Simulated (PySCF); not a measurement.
# SnH4: electronic structure in real space, part 4 of 4

Aim: take SnH4 and measure its response to a uniform field, compute its lowest excited states, see where an electron leaves and enters, localise its valence orbitals and analyse its density (charges, bond critical points, surface potential).

PySCF 2.14.0; Gaussian basis, gas phase. Earlier steps stand in the parts before.

### Step 8. Density, bond paths and surface potential (BP86/def2-svpd)

Input file input.py:

```python
import numpy as np
from pyscf import gto, scf, dft
from pyscf.scf import atom_ks, atom_hf
from scipy.linalg import block_diag

def solve(mol, dm0=None, hcore=None):
    mf = (dft.UKS if mol.spin else dft.RKS)(mol, xc='bp86')
    mf.grids.level = 3
    mf = mf.density_fit(auxbasis='def2-universal-jkfit')
    mf.conv_tol, mf.max_cycle = 1e-8, 80
    if hcore is not None:
        mf.get_hcore = lambda *args: hcore
    mf.kernel(dm0)
    if not mf.converged:
        mf = mf.newton().run(mf.mo_coeff, mf.mo_occ, max_cycle=30)
    assert mf.converged, 'SCF not converged'
    return mf

mol = gto.M(atom='''
Sn    -0.00001     0.00000     0.00000
H     -0.94602    -1.24362    -0.49295
H     -0.94602     1.24363     0.49295
H      0.94620    -0.49301     1.24346
H      0.94620     0.49302    -1.24346
''', basis='def2-svpd', ecp={'Sn': 'def2-svpd'}, charge=0, spin=0, verbose=4)
mf = solve(mol)
mf.analyze()
# spherically averaged free atoms, for the promolecule
atom_ks.AtomSphAverageRKS.init_guess_by_vsap = lambda self, mol=None: self.init_guess_by_minao(mol)  # core potentials
atm = atom_ks.get_atm_nrks(mol, xc='bp86')
pro = block_diag(*[(atm[a[0]][2] * atm[a[0]][3]) @ atm[a[0]][2].T for a in mol._atom])
np.savez('result.npz', e=mf.e_tot, c=mf.mo_coeff, occ=mf.mo_occ, eps=mf.mo_energy, pro=pro, dip=mf.dip_moment(verbose=0), s2=mf.spin_square()[0])
```

Started as:

```sh
OMP_NUM_THREADS=1 python input.py
```

The log of the run:

```text
[ENV] PYSCF_TMPDIR <dir>
[ENV] PYSCF_MAX_MEMORY 1650
[INPUT] verbose = 4
[INPUT] num. atoms = 5
[INPUT] num. electrons = 26
[INPUT] charge = 0
[INPUT] spin (= nelec alpha-beta = 2S) = 0
[INPUT] symmetry False subgroup None
[INPUT] Mole.unit = angstrom
[INPUT] Symbol           X                Y                Z      unit          X                Y                Z       unit  Magmom
[INPUT]  1 Sn    -0.000010000000   0.000000000000   0.000000000000 AA   -0.000018897261   0.000000000000   0.000000000000 Bohr   0.0
[INPUT]  2 H     -0.946020000000  -1.243620000000  -0.492950000000 AA   -1.787718708361  -2.350101203032  -0.931540493104 Bohr   0.0
[INPUT]  3 H     -0.946020000000   1.243630000000   0.492950000000 AA   -1.787718708361   2.350120100293   0.931540493104 Bohr   0.0
[INPUT]  4 H      0.946200000000  -0.493010000000   1.243460000000 AA    1.788058859063  -0.931653876672   2.349798846852 Bohr   0.0
[INPUT]  5 H      0.946200000000   0.493020000000  -1.243460000000 AA    1.788058859063   0.931672773933  -2.349798846852 Bohr   0.0

nuclear repulsion = 29.6082245834535
number of shells = 28
number of NR pGTOs = 107
number of NR cGTOs = 64
basis = def2-svpd
ecp = {'Sn': 'def2-svpd'}

******** <class 'pyscf.df.df_jk.DFRKS'> ********
method = DFRKS
initial guess = minao
damping factor = 0
level_shift factor = 0
DIIS = <class 'pyscf.scf.diis.CDIIS'>
diis_start_cycle = 1
diis_space = 8
diis_damp = 0
SCF conv_tol = 1e-08
SCF conv_tol_grad = None
SCF max_cycles = 80
direct_scf = False
XC library pyscf.dft.libxc version 7.0.0
    S. Lehtola, C. Steigemann, M. J.T. Oliveira, and M. A.L. Marques.,  SoftwareX 7, 1–5 (2018)
XC functionals = bp86
    A. D. Becke.,  Phys. Rev. A 38, 3098 (1988)
    J. P. Perdew.,  Phys. Rev. B 33, 8822 (1986)
radial grids:
    Treutler-Ahlrichs [JCP 102, 346 (1995); DOI:10.1063/1.469408] (M4) radial grids

becke partition: Becke, JCP 88, 2547 (1988); DOI:10.1063/1.454033
pruning grids: <function nwchem_prune at 0x7c220125b600>
grids dens level: 3
symmetrized grids: False
atomic radii adjust function: <function treutler_atomic_radii_adjust at 0x7c220125bba0>
small_rho_cutoff = 0
Set gradient conv threshold to 0.0001
Initial guess from minao.
tot grids = 61192
init E= -193.600357699232
  HOMO = -0.931408310875855  LUMO = -0.537097709683007  gap/eV = 10.72974
cycle= 1 E= -215.377139577287  delta_E= -21.8  |g|= 2.67  |ddm|= 8.48
  HOMO = -0.0713301303096726  LUMO = 0.0520191672631594  gap/eV = 3.35651
cycle= 2 E= -213.976625474096  delta_E=  1.4  |g|= 4.32  |ddm|= 8.71
  HOMO = -0.283013113431088  LUMO = -0.00362865730667128  gap/eV = 7.60244
cycle= 3 E= -216.763552170166  delta_E= -2.79  |g|= 0.124  |ddm|= 2.76
  HOMO = -0.296637251429114  LUMO = -0.0171791514179631  gap/eV = 7.60444
cycle= 4 E= -216.768578640796  delta_E= -0.00503  |g|= 0.0655  |ddm|= 0.351
  HOMO = -0.297719790863431  LUMO = -0.0170214970045901  gap/eV = 7.63819
cycle= 5 E= -216.77046301873  delta_E= -0.00188  |g|= 0.00271  |ddm|= 0.144
  HOMO = -0.298387934320804  LUMO = -0.0172860532108423  gap/eV = 7.64917
cycle= 6 E= -216.770465123296  delta_E= -2.1e-06  |g|= 0.000239  |ddm|= 0.00505
  HOMO = -0.29826397796001  LUMO = -0.0172117640320018  gap/eV = 7.64782
cycle= 7 E= -216.770465149277  delta_E= -2.6e-08  |g|= 2.26e-05  |ddm|= 0.000549
  HOMO = -0.298264689857118  LUMO = -0.0172110584887326  gap/eV = 7.64786
cycle= 8 E= -216.770465149488  delta_E= -2.11e-10  |g|= 3.64e-06  |ddm|= 5.52e-05
  HOMO = -0.298265225557631  LUMO = -0.017210779573805  gap/eV = 7.64788
Extra cycle  E= -216.770465149489  delta_E= -8.81e-13  |g|= 3.66e-06  |ddm|= 1.35e-05
converged SCF energy = -216.770465149489
**** SCF Summaries ****
Total Energy =                        -216.770465149489127
Nuclear Repulsion Energy =              29.608224583453513
One-electron Energy =                 -437.394781932339697
Two-electron Energy =                  191.016092199397065
Two-electron Coulomb Energy =          210.648472718848524
DFT Exchange-Correlation Energy =      -19.632380519451452
HOMO-LUMO gap [eV] =                     7.647881022303140
**** MO energy ****
MO #1   energy= -4.89615940926061  occ= 2
MO #2   energy= -3.27577340815003  occ= 2
MO #3   energy= -3.27577285826997  occ= 2
MO #4   energy= -3.27577180428404  occ= 2
MO #5   energy= -0.94255365428954  occ= 2
MO #6   energy= -0.942552481483354 occ= 2
MO #7   energy= -0.942550975413486 occ= 2
MO #8   energy= -0.936308302523039 occ= 2
MO #9   energy= -0.936307275495708 occ= 2
MO #10  energy= -0.490804428364489 occ= 2
MO #11  energy= -0.29830647101679  occ= 2
MO #12  energy= -0.298288108295892 occ= 2
MO #13  energy= -0.298265225557631 occ= 2
MO #14  energy= -0.017210779573805 occ= 0
MO #15  energy= 0.00312368058565511 occ= 0
MO #16  energy= 0.00314535099343466 occ= 0
MO #17  energy= 0.00317182169099455 occ= 0
MO #18  energy= 0.0594763551996649 occ= 0
MO #19  energy= 0.0594818570333924 occ= 0
MO #20  energy= 0.0733223903921409 occ= 0
MO #21  energy= 0.108097902729063  occ= 0
MO #22  energy= 0.108105633639331  occ= 0
MO #23  energy= 0.108114327062729  occ= 0
MO #24  energy= 0.170602779304595  occ= 0
MO #25  energy= 0.170611224484905  occ= 0
MO #26  energy= 0.170623108740881  occ= 0
MO #27  energy= 0.226963763972458  occ= 0
MO #28  energy= 0.23123655459075   occ= 0
MO #29  energy= 0.231242605958898  occ= 0
MO #30  energy= 0.231255691783056  occ= 0
MO #31  energy= 0.254365733057378  occ= 0
MO #32  energy= 0.25438945456356   occ= 0
MO #33  energy= 0.358484679101618  occ= 0
MO #34  energy= 0.358506384963868  occ= 0
MO #35  energy= 0.358516564046659  occ= 0
MO #36  energy= 0.376101367626065  occ= 0
MO #37  energy= 0.396743809870602  occ= 0
MO #38  energy= 0.396776757368023  occ= 0
MO #39  energy= 0.396782562568367  occ= 0
MO #40  energy= 0.57843736301504   occ= 0
MO #41  energy= 0.578460051812478  occ= 0
MO #42  energy= 0.578481942520096  occ= 0
MO #43  energy= 0.608293405596921  occ= 0
MO #44  energy= 0.608360699668051  occ= 0
MO #45  energy= 0.869352623582291  occ= 0
MO #46  energy= 0.869402415411545  occ= 0
MO #47  energy= 0.869428494997293  occ= 0
MO #48  energy= 0.89431090808653   occ= 0
MO #49  energy= 1.53387610650539   occ= 0
MO #50  energy= 1.53388150844023   occ= 0
MO #51  energy= 1.53388948350343   occ= 0
MO #52  energy= 1.65107272083349   occ= 0
MO #53  energy= 1.65110725006445   occ= 0
MO #54  energy= 1.65111912428698   occ= 0
MO #55  energy= 1.71108179401861   occ= 0
MO #56  energy= 1.71116817672023   occ= 0
MO #57  energy= 1.72267217776986   occ= 0
MO #58  energy= 1.92240603730432   occ= 0
MO #59  energy= 1.92247560878541   occ= 0
MO #60  energy= 1.92258412069077   occ= 0
MO #61  energy= 15.6500955775883   occ= 0
MO #62  energy= 15.6502993687861   occ= 0
MO #63  energy= 15.6505269636077   occ= 0
MO #64  energy= 52.3024966751641   occ= 0
 ** Mulliken pop on meta-lowdin orthogonal AOs  **
 ** Mulliken pop  **
pop of  0 Sn 4s           1.79136
pop of  0 Sn 5s           1.19278
pop of  0 Sn 6s           0.01102
pop of  0 Sn 7s           0.04605
pop of  0 Sn 8s           0.06533
pop of  0 Sn 4px          0.02492
pop of  0 Sn 4py          0.39955
pop of  0 Sn 4pz          0.39955
pop of  0 Sn 5px          1.83758
pop of  0 Sn 5py          1.60452
pop of  0 Sn 5pz          1.60446
pop of  0 Sn 6px          0.12539
pop of  0 Sn 6py          0.11138
pop of  0 Sn 6pz          0.10326
pop of  0 Sn 7px          0.11350
pop of  0 Sn 7py          0.03375
pop of  0 Sn 7pz          0.03277
pop of  0 Sn 4dxy         1.71843
pop of  0 Sn 4dyz         1.71727
pop of  0 Sn 4dz^2        1.72704
pop of  0 Sn 4dxz         1.71298
pop of  0 Sn 4dx2-y2      1.99901
pop of  0 Sn 5dxy         0.08857
pop of  0 Sn 5dyz         0.08966
pop of  0 Sn 5dz^2        0.08309
pop of  0 Sn 5dxz         0.09369
pop of  0 Sn 5dx2-y2      0.00862
pop of  0 Sn 6dxy         0.15177
pop of  0 Sn 6dyz         0.15578
pop of  0 Sn 6dz^2        0.12365
pop of  0 Sn 6dxz         0.17064
pop of  0 Sn 6dx2-y2      0.00170
pop of  1 H 1s            1.52250
pop of  1 H 2s            0.03935
pop of  1 H 2px           0.02386
pop of  1 H 2py           0.02395
pop of  1 H 2pz           0.01465
pop of  1 H 3px           0.00900
pop of  1 H 3py           0.00929
pop of  1 H 3pz           0.00810
pop of  2 H 1s            1.52251
pop of  2 H 2s            0.03935
pop of  2 H 2px           0.02386
pop of  2 H 2py           0.02395
pop of  2 H 2pz           0.01465
pop of  2 H 3px           0.00900
pop of  2 H 3py           0.00929
pop of  2 H 3pz           0.00810
pop of  3 H 1s            1.52715
pop of  3 H 2s            0.04272
pop of  3 H 2px           0.02969
pop of  3 H 2py           0.01860
pop of  3 H 2pz           0.03262
pop of  3 H 3px           0.00987
pop of  3 H 3py           0.00900
pop of  3 H 3pz           0.01011
pop of  4 H 1s            1.52715
pop of  4 H 2s            0.04272
pop of  4 H 2px           0.02969
pop of  4 H 2py           0.01860
pop of  4 H 2pz           0.03262
pop of  4 H 3px           0.00987
pop of  4 H 3py           0.00900
pop of  4 H 3pz           0.01011
 ** Mulliken atomic charges  **
charge of    0Sn =      2.66091
charge of    1H =     -0.65070
charge of    2H =     -0.65070
charge of    3H =     -0.67976
charge of    4H =     -0.67975
Dipole moment(X, Y, Z, Debye): -0.00044, -0.00003,  0.00000
Spherically averaged atomic KS for {'H', 'Sn'}

******** <class 'pyscf.scf.atom_ks.AtomSphAverageRKS'> ********
method = AtomSphAverageRKS
initial guess = vsap
damping factor = 0
level_shift factor = 0
diis_start_cycle = 1
diis_space = 12
SCF conv_tol = 1e-09
SCF conv_tol_grad = None
SCF max_cycles = 50
direct_scf = True
direct_scf_tol = 1e-13
XC library pyscf.dft.libxc version 7.0.0
    S. Lehtola, C. Steigemann, M. J.T. Oliveira, and M. A.L. Marques.,  SoftwareX 7, 1–5 (2018)
XC functionals = bp86
    A. D. Becke.,  Phys. Rev. A 38, 3098 (1988)
    J. P. Perdew.,  Phys. Rev. B 33, 8822 (1986)
radial grids:
    Treutler-Ahlrichs [JCP 102, 346 (1995); DOI:10.1063/1.469408] (M4) radial grids

becke partition: Becke, JCP 88, 2547 (1988); DOI:10.1063/1.454033
pruning grids: <function nwchem_prune at 0x7c220125b600>
grids dens level: 3
symmetrized grids: False
atomic radii adjust function: <function treutler_atomic_radii_adjust at 0x7c220125bba0>
User specified grid scheme (100, 434)
small_rho_cutoff = 0
Set gradient conv threshold to 3.16228e-05
tot grids = 22968
init E= -162.408940040557
cycle= 1 E= -184.021748217953  delta_E= -21.6  |g|=    0  |ddm|= 7.67
cycle= 2 E= -184.169373973788  delta_E= -0.148  |g|=    0  |ddm|= 6.73
cycle= 3 E= -184.723620872369  delta_E= -0.554  |g|=    0  |ddm|= 2.36
cycle= 4 E= -184.727692821793  delta_E= -0.00407  |g|=    0  |ddm|= 0.77
cycle= 5 E= -184.734044823049  delta_E= -0.00635  |g|=    0  |ddm|= 0.364
cycle= 6 E= -184.734102051111  delta_E= -5.72e-05  |g|=    0  |ddm|= 0.0841
cycle= 7 E= -184.734185835713  delta_E= -8.38e-05  |g|=    0  |ddm|= 0.0426
cycle= 8 E= -184.734186580814  delta_E= -7.45e-07  |g|=    0  |ddm|= 0.0098
cycle= 9 E= -184.734187661045  delta_E= -1.08e-06  |g|=    0  |ddm|= 0.00489
cycle= 10 E= -184.734187670692  delta_E= -9.65e-09  |g|=    0  |ddm|= 0.00111
cycle= 11 E= -184.734187684664  delta_E= -1.4e-08  |g|=    0  |ddm|= 0.000555
cycle= 12 E= -184.734187684789  delta_E= -1.25e-10  |g|=    0  |ddm|= 0.000126
Extra cycle  E= -184.734187684863  delta_E= -7.44e-11  |g|=    0  |ddm|= 9.76e-05
Atomic HF for atom  Sn  converged. SCF energy = -184.734187684863

******** <class 'pyscf.scf.atom_ks.AtomSphAverageRKS'> ********
method = AtomSphAverageRKS
initial guess = vsap
damping factor = 0
level_shift factor = 0
diis_start_cycle = 1
diis_space = 12
SCF conv_tol = 1e-09
SCF conv_tol_grad = None
SCF max_cycles = 50
direct_scf = True
direct_scf_tol = 1e-13
XC library pyscf.dft.libxc version 7.0.0
    S. Lehtola, C. Steigemann, M. J.T. Oliveira, and M. A.L. Marques.,  SoftwareX 7, 1–5 (2018)
XC functionals = bp86
    A. D. Becke.,  Phys. Rev. A 38, 3098 (1988)
    J. P. Perdew.,  Phys. Rev. B 33, 8822 (1986)
radial grids:
    Treutler-Ahlrichs [JCP 102, 346 (1995); DOI:10.1063/1.469408] (M4) radial grids

becke partition: Becke, JCP 88, 2547 (1988); DOI:10.1063/1.454033
pruning grids: <function nwchem_prune at 0x7c220125b600>
grids dens level: 3
symmetrized grids: False
atomic radii adjust function: <function treutler_atomic_radii_adjust at 0x7c220125bba0>
User specified grid scheme (100, 434)
small_rho_cutoff = 0
Set gradient conv threshold to 3.16228e-05
tot grids = 26240
init E= 29.1544473364332
cycle= 1 E= 29.144602453438  delta_E= -0.00984  |g|=    0  |ddm|= 0.254
cycle= 2 E= 29.1444508261654  delta_E= -0.000152  |g|=    0  |ddm|= 0.0317
cycle= 3 E= 29.1444484030326  delta_E= -2.42e-06  |g|=    0  |ddm|= 0.00401
cycle= 4 E= 29.1444483638537  delta_E= -3.92e-08  |g|=    0  |ddm|= 0.00051
cycle= 5 E= 29.1444483632211  delta_E= -6.33e-10  |g|=    0  |ddm|= 6.48e-05
Extra cycle  E= 29.1444483632108  delta_E= -1.02e-11  |g|=    0  |ddm|= 8.23e-06
Atomic HF for atom  H  converged. SCF energy = 29.1444483632108
```

It took 5.3 s on 1 thread of Intel Xeon Platinum 8259CL at 2.50GHz (Skylake/Cascade Lake), shared host; peak memory 0.26 GiB.

### Step 9. What the saved matrices give

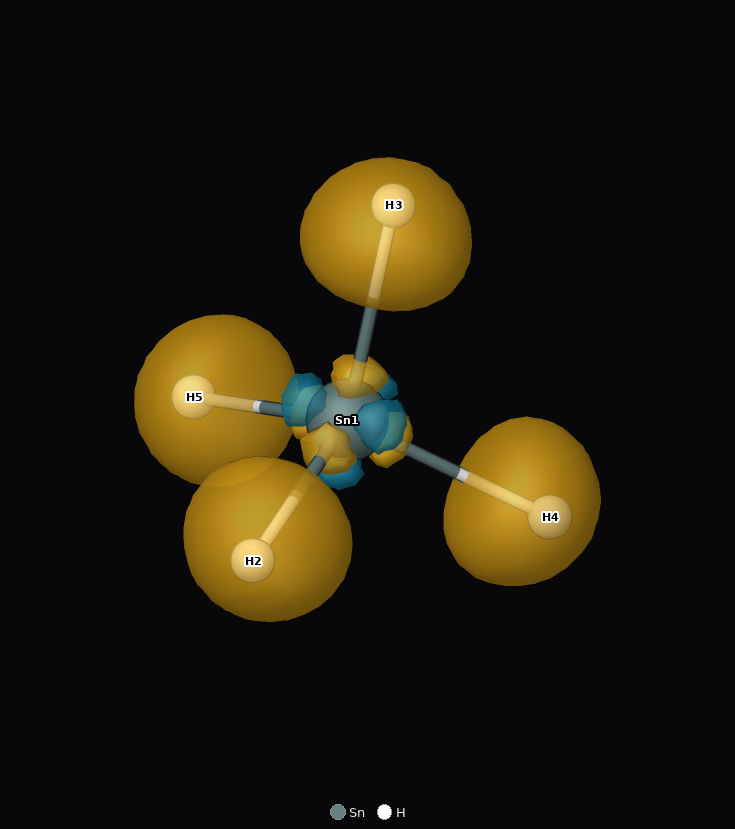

Deformation density (molecule less spherical, spin-averaged free atoms at the same positions), surfaces at ±0.1 e/Å³; yellow: gain, teal: loss.

*Describe the bonding that the map shows.*

Sn1–H2, Sn1–H3, Sn1–H4 and Sn1–H5: +0.18 e/Å³ at the bond critical point (bond length 1.64 Å). In all, 0.9 electrons are displaced relative to the promolecule.

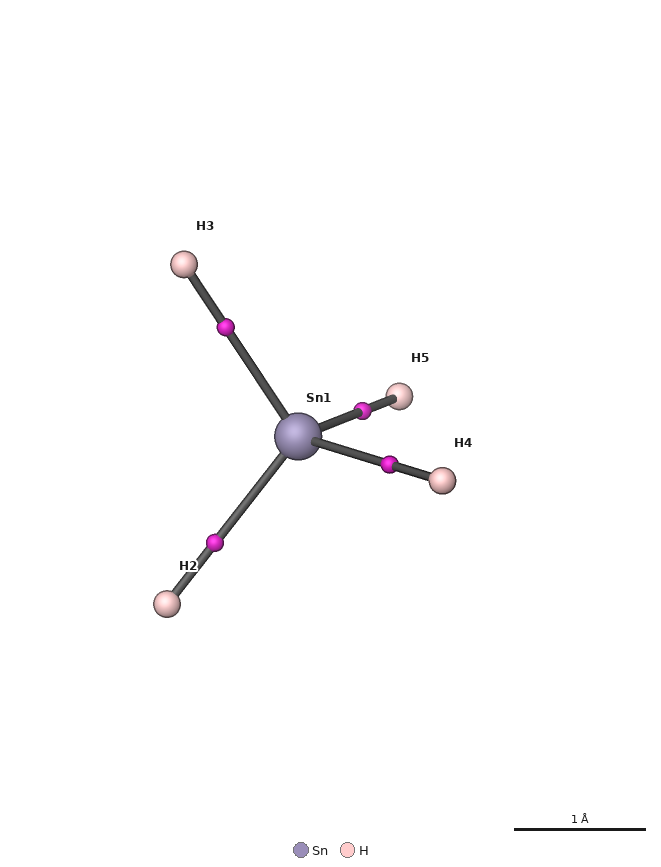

Molecular graph of the electron density (QTAIM): bond paths, bond critical points (magenta), ring points (cyan, if any); weak paths are dashed.

*How many critical points of each kind are there, and does the count close?*

5 nuclei, 4 bond, 0 ring and 0 cage critical points: 5 − 4 + 0 − 0 = 1, as the Poincaré–Hopf relation requires.

*Tabulate density, Laplacian, ellipticity and energy density at the bond critical points (atomic units).*

```json
{"bond": "Sn1–H2 (×4)", "length (Å)": "1.638", "ρ (a.u.)": "0.123", "∇²ρ (a.u.)": "+0.18", "ε": "0.00", "H (a.u.)": "−0.056"}
```

*What kind of interaction is Sn1–H2?*

Polar or intermediate (positive Laplacian, negative energy density H): ρ = 0.123, ∇²ρ = +0.18, H = −0.056 a.u.

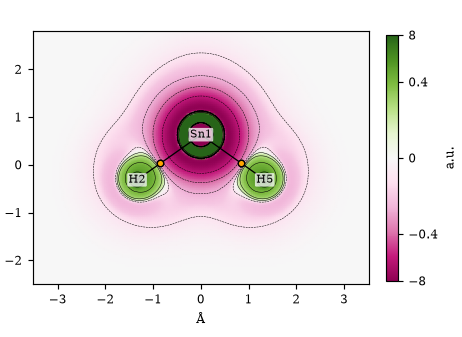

Negative Laplacian of the density (−∇²ρ) in the plane of Sn1, H2 and H5 (green positive, pink negative, colour scale in a.u., logarithmic beyond ±0.04), with bond paths and bond critical points (dots).

*Sort the bonds in the plane by the sign of ∇²ρ at their critical points.*

At none is it concentrated. Depleted (∇²ρ > 0): Sn1–H2 and Sn1–H5 (+0.18 a.u., H = −0.056). A positive Laplacian with clearly negative H marks a bond with a covalent part that is not a plain shared pair: a strongly polar bond, a metal-ligand bond, or a charge-shift bond such as F–F or O–O.

*Where along Sn1–H2 does the critical point lie?*

1.04 Å from Sn1 and 0.60 Å from H2.

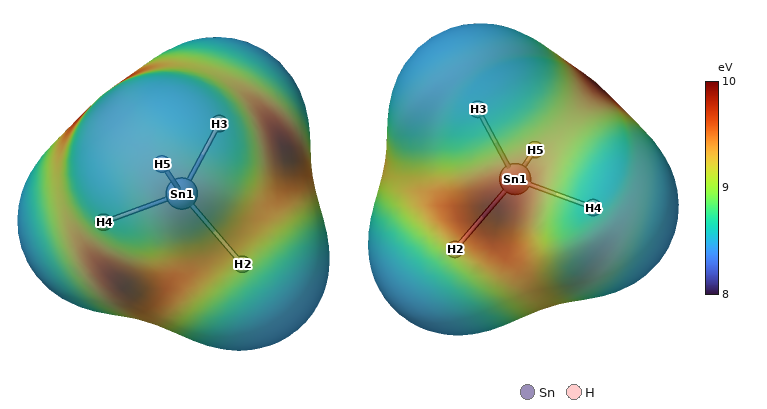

Average local ionisation energy on the surface of electron density 0.001 a.u. (back view left, front view right).

*Locate the minima of the map.*

The lowest local ionisation energy is 8.5 eV, 1.5 Å from H4, and at symmetry-equivalent points. For comparison, the highest occupied orbital lies at −8.1 eV.

*What volume does the surface enclose, and what is the dipole moment?*

About 73 Å³; the dipole moment is 0.0 D.

### Step 10. Results

The summary covers parts 1 to 4.

```
                                                  quantity            value
          polarisability along the field (M06-2X/def2-svp)       33.8 bohr³
                  lowest singlet excitation (HF/def2-svpd)          9.38 eV
localised occupied orbitals above −45 eV (B3LYP/def2-svpd)                9
                            dipole moment (BP86/def2-svpd)           0.00 D
                               HOMO, LUMO (BP86/def2-svpd)  -8.12, -0.47 eV
```

In words: At BP86/def2-svpd: The highest Hirshfeld charge is on Sn1 (+0.34 e), the lowest on H2, H3, H4 and H5 (−0.09 e). All values hold at the given geometry, in the gas phase.
